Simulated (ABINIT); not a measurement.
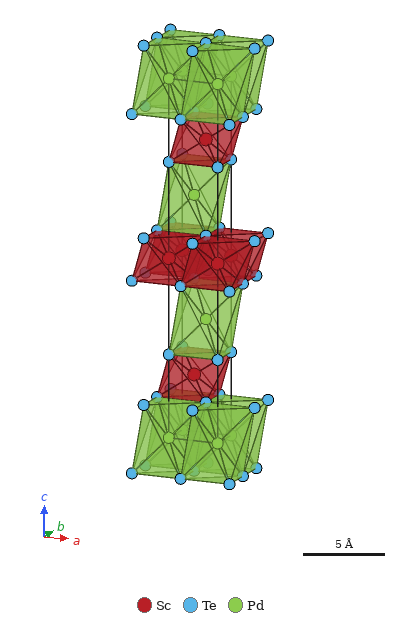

*The input geometry (polyhedral view of the cell 3 times as large as that of the calculation, set on its symmetry axes, seen slightly off an axis; polyhedra are completed across the faces of the cell). An atom can appear more than once, as a periodic image.*

Positron calculation of ScPdTe₂ (part 1 of 2)

- system: ScPdTe₂ (R-3m, 4 atoms in the cell)
- method: Kohn-Sham DFT of a periodic cell, LDA-Teter, JTH PAW LDA v2.0, no spin polarisation (ABINIT 10.8.3)

The structure was made by swapping elements on the sites of another compound; it need not be a known phase. The geometry was changed: volume scaled by 1.08.

What the program printed
```
.Version 10.8.3 of ABINIT
 DATASET    1 : space group R-3 m (#166); Bravais hR (rhombohedral)
================================================================================
 Values of the parameters that define the memory need for DATASET  1.
     intxc =       0    ionmov =       0      iscf =      17    lmnmax =      18
     lnmax =       6     mgfft =      54  mpssoang =       3    mqgrid =    3001
     natom =       4  nloc_mem =       2    nspden =       1   nspinor =       1
    nsppol =       1      nsym =      12    n1xccc =       1    ntypat =       3
    occopt =       3   xclevel =       1
       mpw =        2242          nfft =      157464          nkpt =          32
 PAW method is used; the additional fine FFT grid is defined by:
   mgfftf=        80    nfftf =    512000
================================================================================
================================================================================

 DATASET    2 : space group R-3 m (#166); Bravais hR (rhombohedral)
================================================================================
 Values of the parameters that define the memory need for DATASET  2.
     intxc =       0    ionmov =       0      iscf =      17    lmnmax =      18
     lnmax =       6     mgfft =      54  mpssoang =       3    mqgrid =    3001
     natom =       4  nloc_mem =       2    nspden =       1   nspinor =       1
    nsppol =       1      nsym =      12    n1xccc =       1    ntypat =       3
    occopt =       2   xclevel =       1
       mpw =        1108          nfft =      157464          nkpt =           1
 PAW method is used; the additional fine FFT grid is defined by:
   mgfftf=        80    nfftf =    512000
================================================================================
================================================================================

--------------------------------------------------------------------------------
------------- Echo of variables that govern the present computation ------------
--------------------------------------------------------------------------------
 -outvars: echo values of preprocessed input variables --------
            acell      1.4883211106E+01  1.4883211106E+01  1.4883211102E+01 Bohr
              amu      4.49559100E+01  1.27600000E+02  1.06420000E+02
          chkprim           0
      chksymtnons           0
             ecut      1.60000000E+01 Hartree
           getden1          0
           getden2          1
      ixcpositron1          1
      ixcpositron2          3
           jdtset        1    2
           kptopt1          1
           kptopt2          0
         kptrlatt        6    0    0      0    6    0      0    0    6
          kptrlen1     4.62073034E+01
          kptrlen2     3.00000000E+01
            natom           4
            nband1         25
            nband2          1
           ndtset           2
            ngfft          54      54      54
          ngfftdg          80      80      80
             nkpt1         32
             nkpt2          1
            nline1          4
            nline2         10
           nnsclo1          0
           nnsclo2          2
            nstep          80
             nsym          12
           ntypat           3
           occopt1          3
           occopt2          2
        optforces1          2
        optforces2          0
        optstress1          1
        optstress2          0
        pawecutdg      3.20000000E+01 Hartree
         positron1          0
         positron2          1
           prtden1          1
           prtden2          0
        prtebands           0
           prteig           0
            prtwf           0
            rprim      2.5872162880E-01  1.4937300240E-01  9.5433265950E-01
                      -2.5872162880E-01  1.4937300240E-01  9.5433265950E-01
                       0.0000000000E+00 -2.9874600360E-01  9.5433265970E-01
           shiftk1     0.00000000E+00  0.00000000E+00  0.00000000E+00
           shiftk2     5.00000000E-01  5.00000000E-01  5.00000000E-01
          spgroup         166
           toldfe1     0.00000000E+00 Hartree
           toldfe2     1.00000000E-07 Hartree
           tolsym      1.00000000E-06
           tolvrs1     1.00000000E-10
           tolvrs2     0.00000000E+00
           tsmear1     1.83746611E-03 Hartree
           tsmear2     1.00000000E-02 Hartree
            typat      1  2  2  3
           useylm           1
           xangst      0.0000000000E+00  4.9943849112E-09  1.1274280099E+01
                      -2.4774495537E-17  2.3172219931E-09  5.2308761015E+00
                       2.6968699085E-17  7.6715480905E-09  1.7317684097E+01
                       0.0000000000E+00  0.0000000000E+00  0.0000000000E+00
            xcart      0.0000000000E+00  9.4380196496E-09  2.1305301655E+01
                      -4.6817011473E-17  4.3789149399E-09  9.8849232304E+00
                       5.0963455242E-17  1.4497124853E-08  3.2725680079E+01
                       0.0000000000E+00  0.0000000000E+00  0.0000000000E+00
             xred      5.0000000000E-01  5.0000000000E-01  5.0000000000E-01
                       2.3198271000E-01  2.3198271000E-01  2.3198271000E-01
                       7.6801729000E-01  7.6801729000E-01  7.6801729000E-01
                       0.0000000000E+00  0.0000000000E+00  0.0000000000E+00
            znucl       21.00000   52.00000   46.00000

================================================================================

 chkinp: Checking input parameters for consistency, jdtset=   1.

 chkinp: Checking input parameters for consistency, jdtset=   2.

================================================================================
== DATASET  1 ==================================================================

--- !DatasetInfo
iteration_state: {dtset: 1, }
dimensions: {natom: 4, nkpt: 32, mband: 25, nsppol: 1, nspinor: 1, nspden: 1, mpw: 2242, }
cutoff_energies: {ecut:  16.0, pawecutdg:  32.0, }
electrons: {nelect:   4.10000000E+01, charge:   0.00000000E+00, occopt:   3.00000000E+00, tsmear:   1.83746611E-03, }
meta: {optdriver: 0, ionmov: 0, optcell: 0, iscf: 17, paral_kgb: 0, }
...

 Exchange-correlation functional for the present dataset will be:
  LDA: new Teter (4/93) with spin-polarized option - ixc=1
  S. Goedecker, M. Teter, J. Huetter, PRB 54, 1703 (1996)

 Real(R)+Recip(G) space primitive vectors, cartesian coordinates (Bohr,Bohr^-1):
 R(1)=  3.8506086  2.2231499 14.2035344  G(1)=  0.1298496  0.0749687  0.0234683
 R(2)= -3.8506086  2.2231499 14.2035344  G(2)= -0.1298496  0.0749687  0.0234683
 R(3)=  0.0000000 -4.4462998 14.2035344  G(3)=  0.0000000 -0.1499374  0.0234683
 Unit cell volume ucvol=  7.2953446E+02 bohr^3
 Angles (23,13,12)=  2.99884433E+01  2.99884433E+01  2.99884433E+01 degrees

 Coarse grid specifications (used for wave-functions):

 getcut: wavevector=  0.0000  0.0000  0.0000  ngfft=  54  54  54
         ecut(hartree)=     16.000   => boxcut(ratio)=   2.01611

 Fine grid specifications (used for densities):

 getcut: wavevector=  0.0000  0.0000  0.0000  ngfft=  80  80  80
         ecut(hartree)=     32.000   => boxcut(ratio)=   2.11128

--- Pseudopotential description ------------------------------------------------
- pspini: atom type   1  psp file is ./Sc.LDA_PW-JTH.xml
 Pseudopotential format is: paw10
 basis_size (lnmax)=  6 (lmn_size= 18), orbitals=   0   0   1   1   2   2
 Spheres core radius: rc_sph= 2.41050872
 Shapefunction is BESSEL type: shapef(r,l)=aa(1,l)*jl(q(1,l)*r)+aa(2,l)*jl(q(2,l)*r)
 Radius for shape functions =  2.10063212
 Compensation charge density is not taken into account in XC energy/potential

- pspini: atom type   2  psp file is ./Te.LDA_PW-JTH.xml
 Pseudopotential format is: paw10
 basis_size (lnmax)=  4 (lmn_size=  8), orbitals=   0   0   1   1
 Spheres core radius: rc_sph= 2.31107438
 Shapefunction is SIN type: shapef(r)=[sin(pi*r/rshp)/(pi*r/rshp)]**2
 Radius for shape functions =  2.10488624
 Compensation charge density is not taken into account in XC energy/potential

- pspini: atom type   3  psp file is ./Pd.LDA_PW-JTH.xml
 Pseudopotential format is: paw10
 basis_size (lnmax)=  6 (lmn_size= 18), orbitals=   0   0   1   1   2   2
 Spheres core radius: rc_sph= 2.51164926
 Shapefunction is SIN type: shapef(r)=[sin(pi*r/rshp)/(pi*r/rshp)]**2
 Radius for shape functions =  2.51164926
 Compensation charge density is not taken into account in XC energy/potential

   1.14094950E+04                                ecore*ucvol(ha*bohr**3)
--------------------------------------------------------------------------------

================================================================================

--- !BeginCycle
iteration_state: {dtset: 1, }
solver: {iscf: 17, nstep: 80, nline: 4, wfoptalg: 10, }
tolerances: {tolvrs: 1.00E-10, }
...

     iter   Etot(hartree)      deltaE(h)  residm     nres2
 ETOT  1  -185.35551403743    -1.854E+02 5.368E+01 1.921E+03
 ETOT  2  -196.66202034821    -1.131E+01 2.378E+00 2.115E+03
 ETOT  3  -194.22670802757     2.435E+00 1.019E+00 4.569E+02
 ETOT  4  -193.84234568420     3.844E-01 1.761E-01 3.219E+02
 ETOT  5  -193.75308264235     8.926E-02 9.737E-02 2.977E+02
 ETOT  6  -193.76160288650    -8.520E-03 1.275E-01 3.120E+02
 ETOT  7  -193.54036121939     2.212E-01 5.017E-02 2.348E+02
 ETOT  8  -193.44366468349     9.670E-02 3.354E-02 2.254E+02
 ETOT  9  -193.48475854556    -4.109E-02 1.154E-02 2.763E+02
 ETOT 10  -194.63232430463    -1.148E+00 2.753E-01 2.133E+03
 ETOT 11  -972.69581308794    -7.781E+02 1.859E+04 3.146E+04
 ETOT 12  -215.07555095623     7.576E+02 1.021E+02 7.406E+04
 ETOT 13  -188.43245735403     2.664E+01 7.442E+00 1.385E+03
 ETOT 14  -190.13352444227    -1.701E+00 2.843E+00 8.545E+01
 ETOT 15  -192.67269292226    -2.539E+00 9.056E-01 1.589E+02
 ETOT 16  -193.07013129909    -3.974E-01 5.477E-01 1.024E+02
 ETOT 17  -193.14956103300    -7.943E-02 2.073E-01 9.401E+01
 ETOT 18  -193.13357915144     1.598E-02 4.921E-02 6.596E+01
 ETOT 19  -193.12715067451     6.428E-03 1.285E-02 5.894E+01
 ETOT 20  -193.04548029128     8.167E-02 9.199E-02 1.441E+01
 ETOT 21  -193.04959062278    -4.110E-03 1.742E-02 4.781E+00
 ETOT 22  -193.06786785788    -1.828E-02 9.546E-02 2.932E+01
 ETOT 23  -193.05599012559     1.188E-02 2.646E-02 9.251E+00
 ETOT 24  -193.04711946574     8.871E-03 1.171E-02 1.982E+00
 ETOT 25  -193.04678829986     3.312E-04 1.568E-03 6.831E-01
 ETOT 26  -193.04701468747    -2.264E-04 4.924E-04 7.646E-01
 ETOT 27  -193.04665599809     3.587E-04 4.718E-04 2.889E-01
 ETOT 28  -193.04635670167     2.993E-04 2.547E-04 2.028E-02
 ETOT 29  -193.04640143731    -4.474E-05 1.134E-04 4.811E-03
 ETOT 30  -193.04641484028    -1.340E-05 6.340E-05 1.677E-03
 ETOT 31  -193.04641912281    -4.283E-06 3.803E-05 2.441E-03
 ETOT 32  -193.04641815592     9.669E-07 2.224E-05 2.737E-04
 ETOT 33  -193.04641886970    -7.138E-07 1.241E-05 4.280E-04
 ETOT 34  -193.04641889561    -2.592E-08 7.106E-06 8.208E-05
 ETOT 35  -193.04641892625    -3.063E-08 4.567E-06 1.184E-05
 ETOT 36  -193.04641897077    -4.453E-08 3.033E-06 3.131E-06
 ETOT 37  -193.04641899672    -2.595E-08 1.661E-06 1.165E-05
 ETOT 38  -193.04641900091    -4.183E-09 1.102E-06 1.423E-07
 ETOT 39  -193.04641900924    -8.328E-09 6.226E-07 6.527E-08
 ETOT 40  -193.04641901367    -4.439E-09 4.482E-07 2.254E-08
 ETOT 41  -193.04641901618    -2.502E-09 2.216E-07 8.328E-09
 ETOT 42  -193.04641901767    -1.490E-09 2.056E-07 7.681E-10
 ETOT 43  -193.04641901855    -8.793E-10 7.952E-08 3.942E-10
 ETOT 44  -193.04641901907    -5.227E-10 9.429E-08 2.701E-10
 ETOT 45  -193.04641901938    -3.120E-10 3.606E-08 2.965E-11

 At SCF step   45       nres2   =  2.97E-11 < tolvrs=  1.00E-10 =>converged.

 Cartesian components of stress tensor (hartree/bohr^3)
  sigma(1 1)=  4.21796843E-05  sigma(3 2)= -1.03891520E-11
  sigma(2 2)=  4.21797003E-05  sigma(3 1)=  0.00000000E+00
  sigma(3 3)=  1.86180633E-04  sigma(2 1)=  0.00000000E+00

--- !ResultsGS
iteration_state: {dtset: 1, }
comment   : Summary of ground state results
lattice_vectors:
- [  3.8506086,   2.2231499,  14.2035344, ]
- [ -3.8506086,   2.2231499,  14.2035344, ]
- [  0.0000000,  -4.4462998,  14.2035344, ]
lattice_lengths: [  14.88321,   14.88321,   14.88321, ]
lattice_angles: [ 29.988,  29.988,  29.988, ] # degrees, (23, 13, 12)
lattice_volume:   7.2953446E+02
convergence: {deltae: -3.120E-10, res2:  2.965E-11, residm:  3.606E-08, diffor: null, }
etotal    :  -1.93046419E+02
entropy   :   0.00000000E+00
fermie    :  -7.61380792E-02
cartesian_stress_tensor: # hartree/bohr^3
- [  4.21796843E-05,   0.00000000E+00,   0.00000000E+00, ]
- [  0.00000000E+00,   4.21797003E-05,  -1.03891520E-11, ]
- [  0.00000000E+00,  -1.03891520E-11,   1.86180633E-04, ]
pressure_GPa:  -2.6532E+00
xred      :
- [  5.0000E-01,   5.0000E-01,   5.0000E-01, Sc]
- [  2.3198E-01,   2.3198E-01,   2.3198E-01, Te]
- [  7.6802E-01,   7.6802E-01,   7.6802E-01, Te]
- [  0.0000E+00,   0.0000E+00,   0.0000E+00, Pd]
cartesian_forces: # hartree/bohr
- [  3.60405047E-18,   3.46944695E-18,  -0.00000000E+00, ]
- [ -1.51496134E-17,  -1.73151982E-12,   4.28462792E-02, ]
- [  7.94151245E-18,   1.73151288E-12,  -4.28462792E-02, ]
- [  3.60405047E-18,   3.46944695E-18,  -0.00000000E+00, ]
force_length_stats: {min:   5.00262351E-18, max:   4.28462792E-02, mean:   2.14231396E-02, }
...

 Integrated electronic density in atomic spheres:
 ------------------------------------------------
 Atom  Sphere_radius  Integrated_density
    1        2.41051          9.26846430
    2        2.31107          3.19595042
    3        2.31107          3.19595042
    4        2.51165         16.58625021

================================================================================

 ----iterations are completed or convergence reached----

 Mean square residual over all n,k,spin=   12.617E-11; max=  36.058E-09
 reduced coordinates (array xred) for    4 atoms
       0.500000000000      0.500000000000      0.500000000000
       0.231982710000      0.231982710000      0.231982710000
       0.768017290000      0.768017290000      0.768017290000
       0.000000000000      0.000000000000      0.000000000000
 rms dE/dt=  4.3032E-01; max dE/dt=  6.0857E-01; dE/dt below (all hartree)
    1       0.000000000000      0.000000000000      0.000000000000
    2      -0.608568602230     -0.608568602230     -0.608568602230
    3       0.608568602230      0.608568602230      0.608568602230
    4       0.000000000000      0.000000000000      0.000000000000

 cartesian coordinates (angstrom) at end:
    1      0.00000000000000     0.00000000499438    11.27428009937945
    2     -0.00000000000000     0.00000000231722     5.23087610150623
    3      0.00000000000000     0.00000000767155    17.31768409725267
    4      0.00000000000000     0.00000000000000     0.00000000000000

 cartesian forces (hartree/bohr) at end:
    1      0.00000000000000     0.00000000000000    -0.00000000000000
    2     -0.00000000000000    -0.00000000000173     0.04284627920996
    3      0.00000000000000     0.00000000000173    -0.04284627920996
    4      0.00000000000000     0.00000000000000    -0.00000000000000
 frms,max,avg= 1.7491920E-02 4.2846279E-02   0.000E+00  0.000E+00  0.000E+00 h/b
```

The ABINIT run behind this (4 atoms in its input) took 4.5 min of wall time on one thread of AMD EPYC 9R45 (Zen 5). The command was `abinit run.abi > log 2>&1`. The host was shared with other jobs.
